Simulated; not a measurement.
# Single-point calculation, with input and output: LuGa₂Ni (part 1 of 2)

The run: single-point calculation of LuGa₂Ni (Cmcm, 8 atoms in the cell). Method and program: DFT PBEsol, scalar-relativistic, plane waves, PAW, spin-polarised.

The structure derives from a Materials Project entry. Figures and captions count atoms from 1; the log counts them from 0 in places.

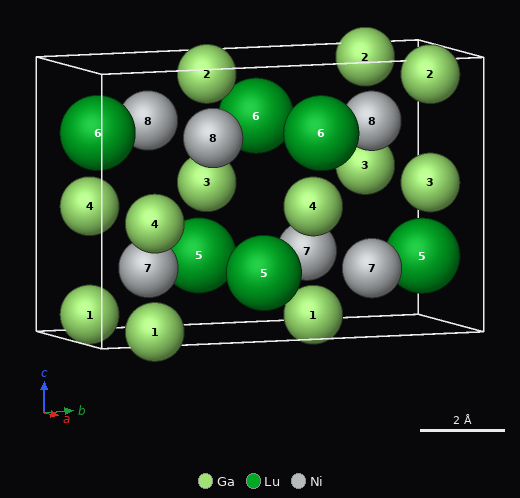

*The input geometry (spheres-only view of the cell 2 times as large as that of the calculation, set on its symmetry axes, seen slightly off an axis; atoms are numbered from 1 in the order of the input). An atom can appear more than once, as a periodic image.*

## Summary

| quantity | value |
| --- | --- |
| outcome | converged |
| space group (tolerance 0.01 Å) | Cmcm (63) |
| electrons treated | 138 |
| free energy | −55811.0786 eV |
| Fermi energy | 14.270 eV |
| gap on the k-point mesh | none (metallic) |
| net moment of the cell | 0.00 μB |
| integrated absolute moment | 0.00 μB |
| pressure | −5.81 GPa |
| largest force (length of the vector) | 0.139 eV/Å |
| hardware | 8 threads of Arm Neoverse V2, 24 GiB of memory available, shared host |
| wall time | 18 s (CPU time 2.3 min) |
| peak memory | 1.2 GiB |

## Notes

The electronic state found may not be the lowest one. The program warns: some starting moments were not kept. The cell is under a tension of 5.8 GPa at this level, so it is not at its equilibrium volume.

## The input
```yaml
crystal:
  lattice:
    - [2.06664123, -4.93708809, 0.0]
    - [2.06664123, 4.93708809, 0.0]
    - [0.0, 0.0, 6.60795279]
  atoms:
    - { symbol: Ga, position: [0.860702, 0.139298, 0.052607] }
    - { symbol: Ga, position: [0.139298, 0.860702, 0.947393] }
    - { symbol: Ga, position: [0.139298, 0.860702, 0.552607] }
    - { symbol: Ga, position: [0.860702, 0.139298, 0.447393] }
    - { symbol: Lu, position: [0.575142, 0.424858, 0.25] }
    - { symbol: Lu, position: [0.424858, 0.575142, 0.75] }
    - { symbol: Ni, position: [0.292054, 0.707946, 0.25], spin: 0.8 }
    - { symbol: Ni, position: [0.707946, 0.292054, 0.75], spin: 0.8 }
basis:
  ecutwfc: 420
kpoints:
  mp_grid: { grid: [6, 6, 4] }
hamiltonian:
  xc: pbesol
scf:
  occupations: { method: gaussian, width: 0.1 }
  lower_state_search: "off"
output:
  forces: true
  stress: true
  eigenvalues: true
  populations: true
magnetization:
  spin_polarized: true
```

Run as:
```bash
dft run input.yaml --threads 8 --pin off --max-ram 14336MiB --backend cpu --events-out ev --progress --plain --runs-dir out
```

## Log
```
Lu: projections on atomic orbitals take those of the free atom [Kr 4d10] 4f14 5s2 5p6 5d1 6s2, of charge +0.00 (hamiltonian.pseudopotentials.projection_atoms); the dataset's partial waves leave at most 5.1e-5 of an orbital's norm unspanned inside its sphere
Engine: dft, aarch64-unknown-linux-gnu
Pseudopotentials: kind: paw
Pseudopotential: Ga, paw, valence charge 13, recommended cutoff 420 eV (normal), Ga.paw
Pseudopotential: Lu, paw, valence charge 25, recommended cutoff 420 eV (normal), Lu.paw
Pseudopotential: Ni, paw, valence charge 18, recommended cutoff 420 eV (normal), Ni.paw
Functional definition: PBEsol
  exchange = pbesol_x
  correlation = pbesol_c
Crystal: 8 atoms, lattice volume = 134.844 Å³
Basis set: ecut = 420 eV, 2609 PW (Γ), exchange–correlation on 72×72×90 points (8 copies of the dense FFT grid, shifted against one another)
Bands: 84, of which v1, the nominal top of the filled ones, is band 69 counted from 1 (68 counted from 0)
Symmetry: 8 space group operations
Space group: Cmcm (ITA 63), of the structure as read, at distance tolerance 5.1e-5 Å
Magnetic group: BNS 63.457 (UNI 555), of the structure as read, at distance tolerance 5.1e-5 Å
k-points: 39 of 144
Non-local potential: Ga, projectors of the file, l = 0: 2, l = 1: 2, l = 2: 3, l = 3: 1
Non-local potential: Lu, projectors of the file, l = 0: 3, l = 1: 2, l = 2: 2, l = 3: 3
Non-local potential: Ni, projectors of the file, l = 0: 3, l = 1: 2, l = 2: 3, l = 3: 1
PAW form: soft (Blöchl's): semilocal exchange-correlation on the pseudo side does not see the compensation charge
PAW frozen core: Ga, regenerated for the run's functional, and the local potential with it (the file was generated under x = pbe(κ = 0.804, μ = 0.2195149727645171), c = pbe(β = 0.06672455060314922))
PAW frozen core: Lu, regenerated for the run's functional, and the local potential with it (the file was generated under x = pbe(κ = 0.804, μ = 0.2195149727645171), c = pbe(β = 0.06672455060314922))
PAW frozen core: Ni, regenerated for the run's functional, and the local potential with it (the file was generated under x = pbe(κ = 0.804, μ = 0.2195149727645171), c = pbe(β = 0.06672455060314922))
PAW one-centre angular grid: Ga, 590 points (default); XC on 64 Gauss nodes
PAW one-centre angular grid: Lu, 590 points (default); XC on 64 Gauss nodes
PAW one-centre angular grid: Ni, 590 points (default); XC on 64 Gauss nodes
Initial density: superposition of atomic densities (chi_scale 0.1, normalization cell, long waves kept (reshape's long-wave potential 0.00 eV rms))
Starting moments: Σ|m| = 1.6 μB on 2 of 8 sites
Initial wavefunctions: pseudopotential atomic-orbital guess
Functional: x = pbesol(κ = 0.804, μ = 0.12345679012345678), c = pbesol(β = 0.046)
SCF iter   1: F=—  HF=-55812.450185 eV  |F-HF|=—  |Δ(HF+E_count)|=         —  Δρ=4.41e-2 (↑3.57e-2 ↓4.41e-2)  dr2=4.80e0  dr2_m=1.24e0  M=0.167 μB ∫|m|=0.598 μB  β_m=0.30  ethr=3.10e-3  ⟨swp⟩=5.7  Hψ=27484  notcnv=0  defer=17
preconditioner: auto → Kerker (q_TF=auto, 2.739 Å⁻¹)  [metal: Δε(μ)=0.070 eV  Ē_g=12.823 eV  σ=0.100 eV  W_gap=0.35  n_scr=52 (ndim 8)  ℏωp=34.7 eV  f_vac=0.000  D(μ)=1.96/eV (n_scr^D=8)]
spin=Collinear: Kerker preconditioning applied to the charge; magnetization (m = ρ↑ − ρ↓) channel mixes plain (no charge-response kernel on spin).
SCF iter   2: F=—  HF=-55811.695705 eV  |F-HF|=—  |Δ(HF+E_count)|=   7.54e-1  Δρ=2.99e-2 (↑2.99e-2 ↓2.84e-2)  dr2=2.15e0  dr2_m=7.18e-1  M=0.140 μB ∫|m|=0.519 μB  β_m=0.30  ethr=3.10e-3  ⟨swp⟩=2.9  Hψ=12550  notcnv=0  defer=689
SCF iter   3: F=—  HF=-55811.199836 eV  |F-HF|=—  |Δ(HF+E_count)|=   4.96e-1  Δρ=2.89e-2 (↑1.26e-2 ↓2.89e-2)  dr2=9.12e-1  dr2_m=4.60e-1  M=0.098 μB ∫|m|=0.419 μB  β_m=0.30  ethr=1.56e-3  ⟨swp⟩=2.9  Hψ=11456  notcnv=0  defer=689
SCF iter   4: F=—  HF=-55811.073713 eV  |F-HF|=—  |Δ(HF+E_count)|=   1.26e-1  Δρ=1.68e-2 (↑1.68e-2 ↓1.38e-2)  dr2=1.07e-1  dr2_m=2.61e-1  M=0.089 μB ∫|m|=0.375 μB  β_m=0.30  ethr=6.61e-4  ⟨swp⟩=2.5  Hψ=12077  notcnv=0  defer=686
SCF iter   5: F=—  HF=-55811.039017 eV  |F-HF|=—  |Δ(HF+E_count)|=   3.47e-2  Δρ=1.40e-2 (↑1.40e-2 ↓9.17e-3)  dr2=3.58e-2  dr2_m=1.61e-1  M=0.072 μB ∫|m|=0.322 μB  β_m=0.30  ethr=7.72e-5  ⟨swp⟩=2.4  Hψ=12160  notcnv=0  defer=688
SCF iter   6: F=—  HF=-55811.059226 eV  |F-HF|=—  |Δ(HF+E_count)|=   2.02e-2  Δρ=1.13e-2 (↑1.13e-2 ↓7.26e-3)  dr2=2.25e-2  dr2_m=1.04e-1  M=0.056 μB ∫|m|=0.271 μB  β_m=0.30  ethr=2.60e-5  ⟨swp⟩=2.0  Hψ=9489  notcnv=0  defer=688
SCF iter   7: F=—  HF=-55811.065989 eV  |F-HF|=—  |Δ(HF+E_count)|=   6.76e-3  Δρ=7.91e-3 (↑7.91e-3 ↓7.14e-3)  dr2=1.66e-3  dr2_m=6.97e-2  M=0.042 μB ∫|m|=0.225 μB  β_m=0.30  ethr=1.63e-5  ⟨swp⟩=2.1  Hψ=11691  notcnv=0  defer=688
SCF iter   8: F=—  HF=-55811.068402 eV  |F-HF|=—  |Δ(HF+E_count)|=   2.41e-3  Δρ=6.36e-3 (↑5.90e-3 ↓6.36e-3)  dr2=2.62e-4  dr2_m=4.63e-2  M=0.032 μB ∫|m|=0.187 μB  β_m=0.30  ethr=1.20e-6  ⟨swp⟩=2.5  Hψ=11888  notcnv=0  defer=688
Mixer restart at iter 8: flushing history
spin-set hold released at iteration 8 (site moments contracting): the magnetisation degrees of freedom join the quasi-Newton model from the next iteration; the mixer history was flushed
SCF iter   9: F=—  HF=-55811.071957 eV  |F-HF|=—  |Δ(HF+E_count)|=   3.55e-3  Δρ=5.27e-3 (↑4.69e-3 ↓5.27e-3)  dr2=3.68e-4  dr2_m=3.06e-2  M=0.024 μB ∫|m|=0.156 μB  β_m=0.51  ethr=1.90e-7  ⟨swp⟩=2.7  Hψ=12856  notcnv=0  defer=688
SCF iter  10: F=—  HF=-55811.078378 eV  |F-HF|=—  |Δ(HF+E_count)|=   6.42e-3  Δρ=1.91e-3 (↑1.91e-3 ↓5.57e-4)  dr2=1.68e-3  dr2_m=1.85e-3  M=0.003 μB ∫|m|=0.047 μB  β_m=0.54  ethr=1.90e-7  ⟨swp⟩=3.0  Hψ=15320  notcnv=0  defer=688
SCF iter  11: F=—  HF=-55811.078630 eV  |F-HF|=—  |Δ(HF+E_count)|=   2.52e-4  Δρ=7.88e-4 (↑5.45e-4 ↓7.88e-4)  dr2=1.99e-3  dr2_m=3.23e-5  M=-0.003 μB ∫|m|=0.014 μB  β_m=0.47  ethr=1.90e-7  ⟨swp⟩=2.6  Hψ=11963  notcnv=0  defer=688
SCF iter  12: F=—  HF=-55811.078512 eV  |F-HF|=—  |Δ(HF+E_count)|=   1.18e-4  Δρ=1.84e-4 (↑1.84e-4 ↓8.06e-5)  dr2=2.63e-5  dr2_m=1.12e-5  M=-0.002 μB ∫|m|=0.009 μB  β_m=0.74  ethr=1.90e-7  ⟨swp⟩=2.1  Hψ=10689  notcnv=0  defer=688
SCF iter  13: F=—  HF=-55811.078612 eV  |F-HF|=—  |Δ(HF+E_count)|=   1.00e-4  Δρ=3.46e-4 (↑3.46e-4 ↓2.66e-4)  dr2=3.78e-4  dr2_m=2.76e-6  M=-0.001 μB ∫|m|=0.004 μB  β_m=0.74  ethr=1.90e-8  ⟨swp⟩=3.0  Hψ=13769  notcnv=0  defer=688
SCF iter  14: F=—  HF=-55811.078603 eV  |F-HF|=—  |Δ(HF+E_count)|=   9.07e-6  Δρ=2.23e-4 (↑2.23e-4 ↓1.86e-4)  dr2=1.67e-4  dr2_m=5.28e-7  M=-0.000 μB ∫|m|=0.002 μB  β_m=0.60  ethr=1.90e-8  ⟨swp⟩=2.9  Hψ=11639  notcnv=0  defer=688
SCF iter  15: F=—  HF=-55811.078586 eV  |F-HF|=—  |Δ(HF+E_count)|=   1.61e-5  Δρ=3.19e-5 (↑3.19e-5 ↓1.96e-5)  dr2=2.65e-6  dr2_m=8.76e-8  M=-0.000 μB ∫|m|=0.001 μB  β_m=0.54  ethr=1.90e-8  ⟨swp⟩=2.0  Hψ=11129  notcnv=0  defer=688
SCF iter  16: F=—  HF=-55811.078586 eV  |F-HF|=—  |Δ(HF+E_count)|=   3.26e-7  Δρ=1.71e-5 (↑1.28e-5 ↓1.71e-5)  dr2=8.10e-7  dr2_m=2.36e-8  M=-0.000 μB ∫|m|=0.000 μB  β_m=0.77  ethr=1.92e-9  ⟨swp⟩=2.4  Hψ=11386  notcnv=0  defer=688
iter 17 did not close the SCF: its close was put off for a magnetic moment that had not settled (scf_convergence_deferred on its scf_iter line)
SCF iter  17: F=-55811.078586 eV  HF=-55811.078586 eV  |F-HF|=9.17e-9  |Δ(HF+E_count)|=   2.44e-9  Δρ=2.78e-6 (↑1.84e-6 ↓2.78e-6)  dr2=1.63e-8  dr2_m=2.07e-9  M=-0.000 μB ∫|m|=0.000 μB  β_m=0.77  ethr=7.25e-11  ⟨swp⟩=12.9  Hψ=43755  notcnv=0
iter 18 did not close the SCF: its close was put off for a magnetic moment that had not settled (scf_convergence_deferred on its scf_iter line)
SCF iter  18: F=-55811.078586 eV  HF=-55811.078586 eV  |F-HF|=7.13e-10  |Δ(HF+E_count)|=   4.71e-9  Δρ=9.94e-7 (↑5.00e-7 ↓9.94e-7)  dr2=1.36e-9  dr2_m=4.33e-10  M=-0.000 μB ∫|m|=0.000 μB  β_m=0.88  ethr=1.18e-11  ⟨swp⟩=3.1  Hψ=24176  notcnv=0
SCF iter  19: F=-55811.078586 eV  HF=-55811.078586 eV  |F-HF|=7.28e-11  |Δ(HF+E_count)|=  9.46e-10  Δρ=1.50e-7 (↑1.50e-7 ↓1.42e-7)  dr2=6.02e-11  dr2_m=1.53e-11  M=-0.000 μB ∫|m|=0.000 μB  ethr=1.00e-12  ⟨swp⟩=2.1  Hψ=22843  notcnv=0
WARN: the starting moments were not kept: the SCF closed with an absolute magnetisation of 1.1e-5 μB, where they sum to 1.6 μB in size (2 sites). That is at most 0.1 of that sum. Measured as dr2_m measures the in/out step, that magnetisation stands 2.1e-11 eV from none, at or under the dr2_threshold of 1.0e-7 eV: it is no larger than a step whose dr2_m would equal this threshold. The system may hold no moment; this SCF shows only that its start led to no more than that. To try another start: raise the starting moments (crystal.atoms[].spin, magnetization.per_species, magnetization.initial_magnetization, or on a non-collinear deck that types none of these the spinor_matrix: blocks that start its atoms; where the total moment is fixed, keep their sum and leave initial_magnetization as it is; typed ones take the place of any that the run laid by itself, positive ones on a crystal's lanthanoids without a Hubbard term where scf.initial_density.shell_occupations: [] is typed) or, if the notice of its spin-set hold's release reads "site moments contracting" or "site moments show no strong build", lengthen the hold (scf.mixing.spin_hold: { on: { confirm: 4 } }). Each may lead to a state that holds a moment. A second SCF, from the converged charge density, with the starting moments and any scf.initial_density.shell_occupations laid on it anew, would have followed, and was not run: the deck does not ask for one (magnetization.retry_lost_moments is false, the default). To let it run, set magnetization.retry_lost_moments: true and run the deck again, where that key's refused combinations let it; where memory then withholds it, that run's warning says so.
SCF 1 converged in 19 iterations: F = -55811.078586 eV  dr2 = 6.02e-11
  greatest PAW one-centre occupation: 1.001 electrons in one spin orbital (limit 2), on the Ni atom at site 7 (counted from 0), in its partial waves of l = 1
```

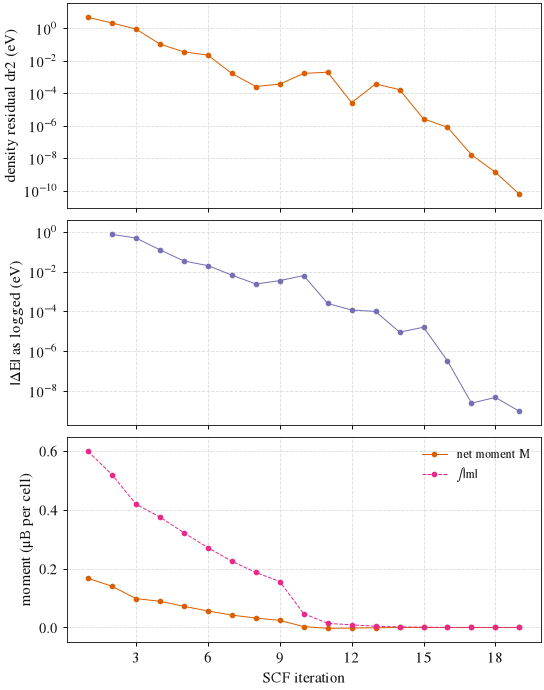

*Convergence of the self-consistent field: density residual dr2, size of the energy change and magnetic moment against the SCF iteration.*

The residual falls unevenly and jumps up by a factor of two or more 2 times on the way down. The net moment goes from 0.2 to 0.0 μB per cell, and ∫|m| falls to zero.
